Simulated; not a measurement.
## MgO (Fm-3m): V_Mg, q = −1

One charge state (−1) of a vacancy in MgO (Fm-3m), run in a cell of 54 host atoms with 1 Mg taken out.

Method: plane-wave PAW DFT, r2SCAN; relaxation and single points of a defect supercell at fixed charge in a uniform background.

## 1. Starting point

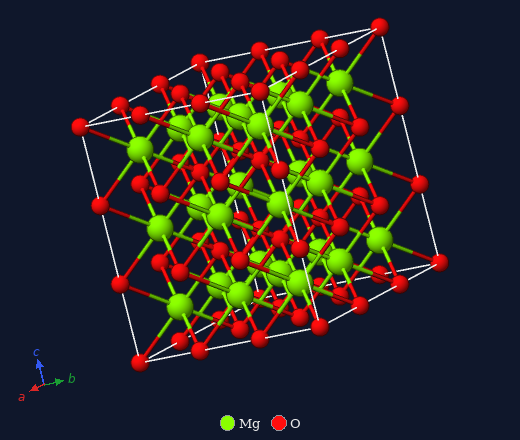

The starting structure, seen slightly off an axis (magnesium green, oxygen red). Bonds to atoms that aren't drawn are left out. Some periodic images of atoms are drawn too.

The cell holds 53 atoms: 26 Mg and 27 O. Its edges and angles: a = 8.792 Å, b = 8.792 Å, c = 8.792 Å, α = 60.0°, β = 60.0°, γ = 60.0°. It derives from MgO (space group Fm-3m). Nearest the centre at fractional (0.667, 0.667, 0.333): O28 at 2.07 Å, O32 at 2.07 Å, O44 at 2.07 Å, O34 at 2.07 Å, O50 at 2.07 Å, O46 at 2.07 Å, Mg15 at 2.93 Å, Mg39 at 2.93 Å. The cell carries charge −1.

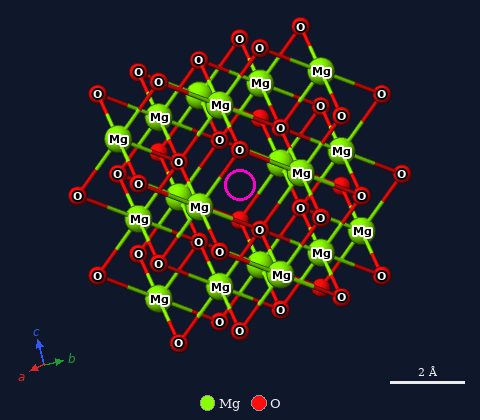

The atoms within 5 Å of the centre. A ring marks the centre wherever it is empty.

Structure file:

```xyz
53
Lattice="0.0000 6.2166 6.2166 6.2166 0.0000 6.2166 6.2166 6.2166 0.0000" Properties=species:S:1:pos:R:3 pbc="T T T"
Mg    0.0000    0.0000    0.0000
O     2.0722    2.0722    2.0722
Mg    2.0722    2.0722    0.0000
O     4.1444    4.1444    2.0722
Mg    4.1444    4.1444    0.0000
O     6.2166    6.2166    2.0722
Mg    2.0722    0.0000    2.0722
O     4.1444    2.0722    4.1444
Mg    4.1444    2.0722    2.0722
O     6.2166    4.1444    4.1444
Mg    6.2166    4.1444    2.0722
O     8.2888    6.2166    4.1444
Mg    4.1444    0.0000    4.1444
O     6.2166    2.0722    6.2166
Mg    6.2166    2.0722    4.1444
O     8.2888    4.1444    6.2166
Mg    8.2888    4.1444    4.1444
O    10.3610    6.2166    6.2166
Mg    0.0000    2.0722    2.0722
O     2.0722    4.1444    4.1444
Mg    2.0722    4.1444    2.0722
O     4.1444    6.2166    4.1444
Mg    4.1444    6.2166    2.0722
O     6.2166    8.2888    4.1444
Mg    2.0722    2.0722    4.1444
O     4.1444    4.1444    6.2166
Mg    4.1444    4.1444    4.1444
O     6.2166    6.2166    6.2166
Mg    6.2166    6.2166    4.1444
O     8.2888    8.2888    6.2166
Mg    4.1444    2.0722    6.2166
O     6.2166    4.1444    8.2888
Mg    6.2166    4.1444    6.2166
O     8.2888    6.2166    8.2888
Mg    8.2888    6.2166    6.2166
O    10.3610    8.2888    8.2888
Mg    0.0000    4.1444    4.1444
O     2.0722    6.2166    6.2166
Mg    2.0722    6.2166    4.1444
O     4.1444    8.2888    6.2166
Mg    4.1444    8.2888    4.1444
O     6.2166   10.3610    6.2166
Mg    2.0722    4.1444    6.2166
O     4.1444    6.2166    8.2888
Mg    4.1444    6.2166    6.2166
O     6.2166    8.2888    8.2888
Mg    6.2166    8.2888    6.2166
O     8.2888   10.3610    8.2888
Mg    4.1444    4.1444    8.2888
O     6.2166    6.2166   10.3610
O     8.2888    8.2888   10.3610
Mg    8.2888    8.2888    8.2888
O    10.3610   10.3610   10.3610
```

The host's dielectric constants go in as inputs: 3.24 for the electrons alone, 10.37 with the ions, from a response run on this crystal (DFPT, PBEsol) at that run's own cell.

The relaxed host is scaled by −1.5 % along all axes; the dielectric constants are those of the unstrained host.

The cell's shortest repeat is 8.8 Å.

The total moment is held at 1 μB.

## 2. Geometry, r2SCAN

Random displacements of about 0.05 Å break the site symmetry at the start, so that the relaxation can reach a distorted minimum if there is one. Forces are taken at one point at (¼, ¼, ¼). The cell holds 1 electron more than the neutral one, with a uniform background that keeps it neutral on the whole. The electron count is odd, so at least one spin is unpaired; this run locks the moment at 1 μB.

The input, qm1_M1.relax/input.yaml:

```yaml
crystal:
  lattice:
    - [0.0, 2.07219142, 2.07219142]
    - [2.07219142, 0.0, 2.07219142]
    - [2.07219142, 2.07219142, 0.0]
  atoms:
    - { symbol: Mg, position: [0.0, 0.0, 0.0] }
    - { symbol: O, position: [0.5, 0.5, 0.5] }
  supercell: [3, 3, 3]
  defects: [{ vacancy: 50 }]
total_charge: -1
basis:
  ecutwfc: 500
  xc_grid: 2
hamiltonian:
  xc: r2scan
  pseudopotentials: { kind: paw, paw: { folder: soft_1 } }
kpoints:
  mp_grid: { grid: [1, 1, 1], shift: [0.25, 0.25, 0.25] }
magnetization:
  spin_polarized: true
  initial_magnetization: 1
  spin_locking: { lock_magnetization: hard }
scf:
  occupations: { method: fixed }
  max_iter: 100
output:
  forces: true
  charged_corrections: { epsilon: 3.24, static_epsilon: 10.37 }
relax:
  f_tol: 0.02
  max_steps: 80
  random_displacement: { amplitude: 0.05, seed: 236 }
checkpoint:
  write: "../qm1_M1.relax.run"
  compress: false
  write_wavefunctions: true
  write_every: 100000
```

Started as:

```
> dft run input.yaml --threads 4 --pin off --max-ram 7536MiB --backend cpu --events-out ev --progress --plain --runs-dir out
```

Numbers of over 12 decimals in the logs are rounded to 6 here.

Output:

```text
[... repeated set-up lines and file paths are left out, and long positions are rounded to six places ...]
Warning: This run holds its total moment fixed (magnetization.spin_locking.lock_magnetization: hard) and mixes its density by anderson or broyden (scf.mixing.algorithm, typed or taken by auto). [...]
Engine: dft, aarch64-unknown-linux-gnu
Pseudopotentials: kind: paw
Pseudopotential: Mg, paw, valence charge 10, recommended cutoff 500 eV (meta_gga), soft_1/Mg.paw
Pseudopotential: O, paw, valence charge 6, recommended cutoff 500 eV (meta_gga), soft_1/O.paw
Functional definition: r2SCAN
  parameter k0 = 0.174
  parameter k1 = 0.065
  parameter a1 = 4.9479
  exchange = r2scan_x(k0 = k0, k1 = k1, a1 = a1)
  correlation = r2scan_c
Crystal: 53 atoms, lattice volume = 480.489 Å³
Basis set: ecut = 500 eV, 12051 PW (Γ), exchange–correlation on 144×144×144 points (8 copies of the dense FFT grid, shifted against one another)
Bands: 265, of which v1, the nominal top of the filled ones, is band 212 counted from 1 (211 counted from 0)
Symmetry: 1 space group operations
k-points: 1
Non-local potential: Mg, projectors of the file, l = 0: 3, l = 1: 2, l = 2: 1
Non-local potential: O, projectors of the file, l = 0: 2, l = 1: 2, l = 2: 1
PAW form: soft (Blöchl's): semilocal exchange-correlation on the pseudo side does not see the compensation charge
PAW frozen core: Mg, regenerated for the run's functional (the file was generated under x = pbe(κ = 0.804, μ = 0.219515), c = pbe(β = 0.066725))
PAW frozen core: O, regenerated for the run's functional (the file was generated under x = pbe(κ = 0.804, μ = 0.219515), c = pbe(β = 0.066725))
PAW one-centre angular grid: Mg, 302 points (default); XC on 224 Gauss nodes
PAW one-centre angular grid: O, 302 points (default); XC on 160 Gauss nodes
Initial density: superposition of atomic densities (chi_scale 0.1, normalization cell, long waves kept (reshape's long-wave potential 0.28 eV rms))
Starting moments: Σ|m| = 1 μB on 53 of 53 sites
Initial wavefunctions: pseudopotential atomic-orbital guess
Functional: x = r2scan, c = r2scan; τ floored in thin density (d = 2e-4 eV/Å³)
SCF iter   1: F=—  HF=-65496.883792 eV  |F-HF|=—  |Δ(HF+E_count)|=         —  Δρ=4.17e-2 (↑3.62e-2 ↓4.17e-2)  dr2=1.62e1  dr2_τ=5.57e-1  dr2_m=2.61e-1  M=1.000 μB ∫|m|=1.059 μB  β_m=1.20  ethr=3.10e-3  ⟨swp⟩=5.0  Hψ=1580  notcnv=0  defer=102
preconditioner: auto → Resta (q_TF=auto, 2.671 Å⁻¹)  ε∞=3.0  [insulator: Δε(μ)=0.085 eV  Ē_g=17.476 eV  n_scr=168 (ndim 8)  ℏωp=24.8 eV  f_vac=0.001  ε∞_Penn≈3.0]
spin=Collinear: Resta preconditioning applied to the charge; magnetization (m = ρ↑ − ρ↓) channel mixes plain (no charge-response kernel on spin).
SCF iter   2: F=—  HF=-65503.087967 eV  |F-HF|=—  |Δ(HF+E_count)|=    6.20e0  Δρ=2.75e-2 (↑2.72e-2 ↓2.75e-2)  dr2=8.57e0  dr2_τ=8.97e-2  dr2_m=7.67e-2  M=1.000 μB ∫|m|=1.155 μB  β_m=1.20  ethr=3.10e-3  ⟨swp⟩=3.0  Hψ=941  notcnv=0  defer=103  κ⁻¹=1.0e0(r=1)
SCF iter   3: F=—  HF=-65506.091829 eV  |F-HF|=—  |Δ(HF+E_count)|=    3.00e0  Δρ=2.30e-2 (↑1.42e-2 ↓2.30e-2)  dr2=4.12e0  dr2_τ=8.32e-2  dr2_m=4.18e-1  M=1.000 μB ∫|m|=1.208 μB  β_m=1.20  ethr=2.03e-3  ⟨swp⟩=3.0  Hψ=867  notcnv=0  defer=102  κ⁻¹=3.8e-1(r=2)
SCF iter   4: F=—  HF=-65506.906351 eV  |F-HF|=—  |Δ(HF+E_count)|=   8.15e-1  Δρ=1.44e-2 (↑1.06e-2 ↓1.44e-2)  dr2=2.10e0  dr2_τ=3.41e-2  dr2_m=1.05e-1  M=1.000 μB ∫|m|=1.192 μB  β_m=1.20  ethr=9.74e-4  ⟨swp⟩=2.0  Hψ=744  notcnv=0  defer=103  κ⁻¹=1.9e-1(r=3)
SCF iter   5: F=—  HF=-65507.629583 eV  |F-HF|=—  |Δ(HF+E_count)|=   7.23e-1  Δρ=1.92e-2 (↑6.11e-3 ↓1.92e-2)  dr2=2.24e0  dr2_τ=5.42e-2  dr2_m=4.36e-1  M=1.000 μB ∫|m|=1.214 μB  β_m=1.20  ethr=4.97e-4  ⟨swp⟩=2.0  Hψ=617  notcnv=0  defer=103  κ⁻¹=1.4e-1(r=4)
SCF iter   6: F=—  HF=-65507.790438 eV  |F-HF|=—  |Δ(HF+E_count)|=   1.61e-1  Δρ=1.15e-2 (↑4.36e-3 ↓1.15e-2)  dr2=1.08e0  dr2_τ=1.63e-2  dr2_m=1.12e-1  M=1.000 μB ∫|m|=1.178 μB  β_m=1.20  ethr=4.97e-4  ⟨swp⟩=2.0  Hψ=592  notcnv=0  defer=103  κ⁻¹=1.2e-2(r=5)
SCF iter   7: F=—  HF=-65507.952478 eV  |F-HF|=—  |Δ(HF+E_count)|=   1.62e-1  Δρ=1.80e-2 (↑2.97e-3 ↓1.80e-2)  dr2=2.04e0  dr2_τ=3.90e-2  dr2_m=3.45e-1  M=1.000 μB ∫|m|=1.230 μB  β_m=1.20  ethr=2.56e-4  ⟨swp⟩=2.0  Hψ=609  notcnv=0  defer=103  κ⁻¹=5.8e-3(r=6)
SCF iter   8: F=—  HF=-65507.943859 eV  |F-HF|=—  |Δ(HF+E_count)|=   8.62e-3  Δρ=1.67e-2 (↑2.64e-3 ↓1.67e-2)  dr2=1.73e0  dr2_τ=3.42e-2  dr2_m=3.16e-1  M=1.000 μB ∫|m|=1.207 μB  β_m=1.20  ethr=2.56e-4  ⟨swp⟩=1.5  Hψ=502  notcnv=0  defer=100  κ⁻¹=4.3e-3(r=7)
SCF iter   9: F=—  HF=-65507.916793 eV  |F-HF|=—  |Δ(HF+E_count)|=   2.71e-2  Δρ=1.26e-2 (↑2.13e-3 ↓1.26e-2)  dr2=1.09e0  dr2_τ=1.76e-2  dr2_m=1.68e-1  M=1.000 μB ∫|m|=1.171 μB  β_m=1.20  ethr=2.56e-4  ⟨swp⟩=2.0  Hψ=530  notcnv=0  defer=103  κ⁻¹=1.7e-3(r=8)
SCF iter  10: F=—  HF=-65507.896978 eV  |F-HF|=—  |Δ(HF+E_count)|=   1.98e-2  Δρ=7.43e-3 (↑2.03e-3 ↓7.43e-3)  dr2=3.55e-1  dr2_τ=6.30e-3  dr2_m=5.51e-2  M=1.000 μB ∫|m|=1.154 μB  β_m=1.20  ethr=2.56e-4  ⟨swp⟩=1.0  Hψ=439  notcnv=0  defer=94  κ⁻¹=1.7e-3(r=8)
SCF iter  11: F=—  HF=-65507.895690 eV  |F-HF|=—  |Δ(HF+E_count)|=   1.29e-3  Δρ=7.30e-3 (↑2.09e-3 ↓7.30e-3)  dr2=3.38e-1  dr2_τ=5.91e-3  dr2_m=5.21e-2  M=1.000 μB ∫|m|=1.153 μB  β_m=1.20  ethr=8.39e-5  ⟨swp⟩=1.5  Hψ=440  notcnv=0  defer=94  κ⁻¹=6.8e-4(r=8)
SCF iter  12: F=—  HF=-65507.916405 eV  |F-HF|=—  |Δ(HF+E_count)|=   2.07e-2  Δρ=1.16e-2 (↑1.68e-3 ↓1.16e-2)  dr2=8.98e-1  dr2_τ=1.47e-2  dr2_m=1.49e-1  M=1.000 μB ∫|m|=1.169 μB  β_m=1.20  ethr=7.99e-5  ⟨swp⟩=2.0  Hψ=534  notcnv=0  defer=103  κ⁻¹=4.6e-4(r=8)
SCF iter  13: F=—  HF=-65507.906533 eV  |F-HF|=—  |Δ(HF+E_count)|=   9.87e-3  Δρ=7.40e-3 (↑8.17e-4 ↓7.40e-3)  dr2=3.25e-1  dr2_τ=5.66e-3  dr2_m=6.05e-2  M=1.000 μB ∫|m|=1.150 μB  β_m=1.20  ethr=7.99e-5  ⟨swp⟩=2.0  Hψ=656  notcnv=0  defer=103  κ⁻¹=3.7e-4(r=8)
SCF iter  14: F=—  HF=-65507.907765 eV  |F-HF|=—  |Δ(HF+E_count)|=   1.23e-3  Δρ=6.80e-3 (↑7.18e-4 ↓6.80e-3)  dr2=2.97e-1  dr2_τ=5.10e-3  dr2_m=5.03e-2  M=1.000 μB ∫|m|=1.150 μB  β_m=1.20  ethr=7.69e-5  ⟨swp⟩=1.0  Hψ=439  notcnv=0  defer=91  κ⁻¹=1.6e-4(r=8)
SCF iter  15: F=—  HF=-65507.908342 eV  |F-HF|=—  |Δ(HF+E_count)|=   5.77e-4  Δρ=4.42e-3 (↑3.27e-4 ↓4.42e-3)  dr2=1.34e-1  dr2_τ=2.09e-3  dr2_m=2.11e-2  M=1.000 μB ∫|m|=1.143 μB  β_m=1.20  ethr=7.03e-5  ⟨swp⟩=1.0  Hψ=439  notcnv=0  defer=99  κ⁻¹=1.7e-4(r=8)
SCF iter  16: F=—  HF=-65507.908213 eV  |F-HF|=—  |Δ(HF+E_count)|=   1.28e-4  Δρ=3.81e-3 (↑2.66e-4 ↓3.81e-3)  dr2=9.41e-2  dr2_τ=1.53e-3  dr2_m=1.58e-2  M=1.000 μB ∫|m|=1.143 μB  β_m=1.20  ethr=3.16e-5  ⟨swp⟩=1.0  Hψ=439  notcnv=0  defer=91  κ⁻¹=1.8e-4(r=8)
[...]
SCF iter   9: F=—  HF=-65509.614589 eV  |F-HF|=—  |Δ(HF+E_count)|=   7.27e-8  Δρ=1.99e-5 (↑1.07e-5 ↓1.99e-5)  dr2=3.32e-6  dr2_τ=6.11e-8  dr2_m=4.51e-7  M=1.000 μB ∫|m|=1.157 μB  β_m=1.20  ethr=2.08e-9  ⟨swp⟩=1.5  Hψ=523  notcnv=0  defer=91  κ⁻¹=1.8e-5(r=8)
SCF iter  10: F=—  HF=-65509.614589 eV  |F-HF|=—  |Δ(HF+E_count)|=   3.27e-7  Δρ=1.74e-5 (↑5.74e-6 ↓1.74e-5)  dr2=1.66e-6  dr2_τ=3.29e-8  dr2_m=2.66e-7  M=1.000 μB ∫|m|=1.157 μB  β_m=1.20  ethr=7.85e-10  ⟨swp⟩=2.5  Hψ=633  notcnv=0  defer=91  κ⁻¹=3.6e-6(r=8)
SCF iter  11: F=—  HF=-65509.614589 eV  |F-HF|=—  |Δ(HF+E_count)|=   3.44e-8  Δρ=1.11e-5 (↑3.53e-6 ↓1.11e-5)  dr2=5.16e-7  dr2_τ=1.05e-8  dr2_m=9.74e-8  M=1.000 μB ∫|m|=1.157 μB  β_m=1.20  ethr=3.93e-10  ⟨swp⟩=2.0  Hψ=527  notcnv=0  defer=91  κ⁻¹=2.9e-6(r=8)
SCF iter  12: F=—  HF=-65509.614589 eV  |F-HF|=—  |Δ(HF+E_count)|=   6.11e-8  Δρ=1.18e-5 (↑2.50e-6 ↓1.18e-5)  dr2=9.09e-7  dr2_τ=1.52e-8  dr2_m=1.30e-7  M=1.000 μB ∫|m|=1.157 μB  β_m=1.20  ethr=1.22e-10  ⟨swp⟩=2.0  Hψ=571  notcnv=0  defer=91  κ⁻¹=3.9e-6(r=8)
SCF iter  13: F=—  HF=-65509.614589 eV  |F-HF|=—  |Δ(HF+E_count)|=   1.69e-8  Δρ=2.55e-6 (↑6.99e-7 ↓2.55e-6)  dr2=4.15e-8  dr2_τ=8.02e-10  dr2_m=6.77e-9  M=1.000 μB ∫|m|=1.157 μB  β_m=1.20  ethr=2.36e-11  ⟨swp⟩=2.0  Hψ=1415  notcnv=0  κ⁻¹=5.5e-7(r=8)
SCF iter  14: F=-65509.614589 eV  HF=-65509.614589 eV  |F-HF|=7.28e-11  |Δ(HF+E_count)|=   1.59e-9  Δρ=6.46e-7 (↑3.92e-7 ↓6.46e-7)  dr2=2.96e-9  dr2_τ=6.56e-11  dr2_m=2.67e-10  M=1.000 μB ∫|m|=1.157 μB  ethr=9.82e-12  ⟨swp⟩=3.0  Hψ=1025  notcnv=0
SCF 12 converged in 14 iterations: F = -65509.614589 eV  dr2 = 2.96e-9
relax step  12: F+E_penalty+E_count = -65509.61458946 eV  Δ(F+E_penalty+E_count) = -1.863e-5 eV  max|allowed force component| = 4.515e-3 eV/Å  Δτ_max = 0.0014 Å  (14 SCF iters, accepted)
NSCF: frozen V_eff on 1 k-points
the band table was solved once a step of the walk had ended and its energy, with any forces and stress, was formed, with the checks that follow a solve (2236 applications of the Hamiltonian). They found nothing against the state; [...]
iter 1 solved again at ethr=1.00e-12 eV; its pass at ethr=3.10e-3 eV (dr2=3.03e-9 eV) is discarded
SCF iter   1: F=—  HF=-65509.614589 eV  |F-HF|=—  |Δ(HF+E_count)|=         —  Δρ=6.44e-7 (↑3.92e-7 ↓6.44e-7)  dr2=2.92e-9  dr2_τ=6.49e-11  dr2_m=2.67e-10  M=1.000 μB ∫|m|=1.157 μB  β_m=1.20  ethr=1.00e-12  ⟨swp⟩=2.0  Hψ=1774  notcnv=0
SCF iter   2: F=—  HF=-65509.614589 eV  |F-HF|=—  |Δ(HF+E_count)|=  4.80e-10  Δρ=7.02e-7 (↑3.17e-7 ↓7.02e-7)  dr2=2.53e-9  dr2_τ=6.13e-11  dr2_m=4.55e-10  M=1.000 μB ∫|m|=1.157 μB  β_m=1.20  ethr=1.00e-12  ⟨swp⟩=2.0  Hψ=849  notcnv=0  κ⁻¹=1.0e0(r=1)
SCF iter   3: F=-65509.614589 eV  HF=-65509.614589 eV  |F-HF|=1.53e-10  |Δ(HF+E_count)|=  2.33e-10  Δρ=5.61e-7 (↑2.85e-7 ↓5.61e-7)  dr2=2.04e-9  dr2_τ=2.85e-11  dr2_m=1.67e-10  M=1.000 μB ∫|m|=1.157 μB  ethr=1.00e-12  ⟨swp⟩=2.0  Hψ=822  notcnv=0
SCF 13 converged in 3 iterations: F = -65509.614589 eV  dr2 = 2.04e-9
NSCF: frozen V_eff on 1 k-points
the band table was solved once a step of the walk had ended and its energy, with any forces and stress, was formed, with the checks that follow a solve (1583 applications of the Hamiltonian). They found nothing against the state; [...]
SCF converged after 3 iterations
Stability not checked: this state was not tested for a lower state beside it, because the mixer in use, unlike msr1, does not test its closes by its own steps (another_mixer; see scf.mixing.algorithm and scf.lower_state_search)
Magnetization: 1.0000 μB (212.0000 up, 211.0000 down)
Absolute magnetization: 1.1560 μB (∫|ρ↑−ρ↓|, with the PAW one-centre terms)
Spin contamination: 0.0015 ħ² per cell (⟨S²⟩ above its minimum at these occupations)
Per-site moments (μB) at R_I (Å): [(0.00063995, 0.819984), (0.011050, 0.852812), (-0.00011071, 0.853179), [... 50 left out ...]
Free energy (F): -65509.614589 eV
Harris-Foulkes:  -65509.614589 eV  (|F-HF|=1.53e-10)
Internal energy: -65509.614589 eV  (E = F + TS)
E sigma→0 (E₀):  -65509.614589 eV
Fermi energy:    8.027469 (↑ 7.947714, ↓ 8.027469) eV
--- Per-component energies (eV) ---
  E_band       = -8038.369884
  E_kinetic    = 6573.722440
  E_local      = -44705.534853  (includes V_loc(G=0)·N_el)
  E_nonlocal   = 6471.093361
  E_hartree    = 14958.638940
  E_xc         = -2655.227254
  E_vxc        = -3823.680729  (∫ρ·V_xc dr)
  E_paw        = -12361.207830  (= ΣΔE_a)
  E_vpaw       = -2714.497191  (= ΣTr[D̂ρ^β])
  E_aug_tail   = 0.006739  (compensation charges beyond the density's cutoff)
  E_vtau       = 243.242426  (kinetic-family band-sum trace: ∫τ·v_τ [+ j·A + Jᵃ·Aᵃ] dr)
  E_ewald      = -33789.562312
  E_core_change = -1.543820  (= ΣΔE_core)
  E_smearing   = -0.000000  (= −TS)
  E_closure    = -0.000000  (closes the sum)
  E_deformation_potential = -18.683437  (in the stress; not in F)
  Σ components = -65509.614589   (vs F -65509.614589, Δ=0.00e0)
--- Forces (eV/Å), atoms counted from 1 ---
  atom   1  Mg     0.00009029    -0.00228194    -0.00236194
  atom   2  O      0.00208485    -0.00089274     0.00033563
  [... 25 atoms left out ...]
  atom  28  O      0.00128286    -0.00194991    -0.00056950
  [... 3 atoms left out ...]
  atom  32  O      0.00264093    -0.00158406    -0.00167553
  [... 1 atom left out ...]
  atom  34  O      0.00045747    -0.00242821     0.00270193
  atom  35  Mg     0.00291058     0.00108688     0.00014633
  [... 8 atoms left out ...]
  atom  44  O      0.00314774     0.00157645     0.00069552
  atom  45  Mg    -0.00311481     0.00063197    -0.00432066
  atom  46  O     -0.00064525     0.00209750     0.00295324
  atom  47  Mg    -0.00044113     0.00200814    -0.00120905
  [... 2 atoms left out ...]
  atom  50  O      0.00116399     0.00290322     0.00393286
  [... 1 atom left out ...]
  atom  52  Mg     0.00055893     0.00129506    -0.00058633
  [... 1 atom left out ...]
  max |Σ_I F_I| component: 1.46e-2 eV/Å
--- Charged-cell corrections in eV (Makov–Payne, q = -1.000 e, ε = 10.370) ---
  F (periodic)     = -65509.614589  (uncorrected; the corrections below are reported, never added to it)
  E_corr1          = +0.256028  (monopole, q²α_M/2εL)
  F Makov-Payne    = -65509.358561  (F + E_corr1; no measured alignment; for a localised charge, not one spread in a band: unchecked)
  no potential alignment in this run, which stands beside a crystal: run the host's input off dft write-host-input, and read the two finished runs by dft place-levels (neither reads a slab, a wire or a sheet, whose cell leaves a vacuum)
--- Band table (eV) ---
  k-point 0 ↑: bands = ["-67.0717", "-67.0714", "-67.0689", "-67.0683", [... 257 left out ...] "21.8579", "21.8846", "21.9841", "22.1123"]
  k-point 0 ↓: bands = ["-67.0720", "-67.0716", "-67.0691", "-67.0686", [... 257 left out ...] "21.9074", "21.9200", "22.0088", "22.1220"]
--- Relaxed structure (12 steps of the walk, 12 accepted, 0 SCFs on fresh bases) ---
  F+E_penalty+E_count = -65509.61458946 eV   max|allowed force component| = 4.515e-3 eV/Å
  atoms:
    - { symbol: Mg, position: [0.001338, 0.001669, -8.758723183241229e-5] }
    - { symbol: O, position: [0.167017, 0.167256, 0.166929] }
    [... 25 atoms left out ...]
    - { symbol: O, position: [0.492241, 0.492682, 0.508148] }
    [... 3 atoms left out ...]
    - { symbol: O, position: [0.491605, 0.842730, 0.157618] }
    [... 1 atom left out ...]
    - { symbol: O, position: [0.491187, 0.842810, 0.509606] }
    - { symbol: Mg, position: [0.340943, 0.667978, 0.659211] }
    [... 8 atoms left out ...]
    - { symbol: O, position: [0.842415, 0.491814, 0.157391] }
    - { symbol: Mg, position: [0.667411, 0.340684, 0.332820] }
    - { symbol: O, position: [0.841971, 0.491950, 0.509384] }
    - { symbol: Mg, position: [0.667291, 0.341595, 0.659194] }
    [... 2 atoms left out ...]
    - { symbol: O, position: [0.841283, 0.841963, 0.158874] }
    [... 1 atom left out ...]
    - { symbol: Mg, position: [0.666667, 0.667469, 0.659134] }
    [... 1 atom left out ...]
```

Run time: 5.9 min. Hardware: 4 threads of Arm Neoverse V2, shared host; peak memory 2.3 GiB; 23 min of CPU time.

(Continued in part 2 of 2.)

[Logs are printed without paths, hosts, clocks, repeated set-up lines and the standing remarks that a program may print on its own settings, such as how far it seeks lower states.]

[Hosts, paths, dates, database ids (printed as entryN), source tags and the programs' standing remarks are cut or masked in the printed files.]

[A defect's name tells the site on which it was built; relaxed atoms can leave that site.]

[For some hosts the program warned that the k-mesh of the response run may be too coarse for force constants and the static dielectric constant; such warnings are not shown here.]
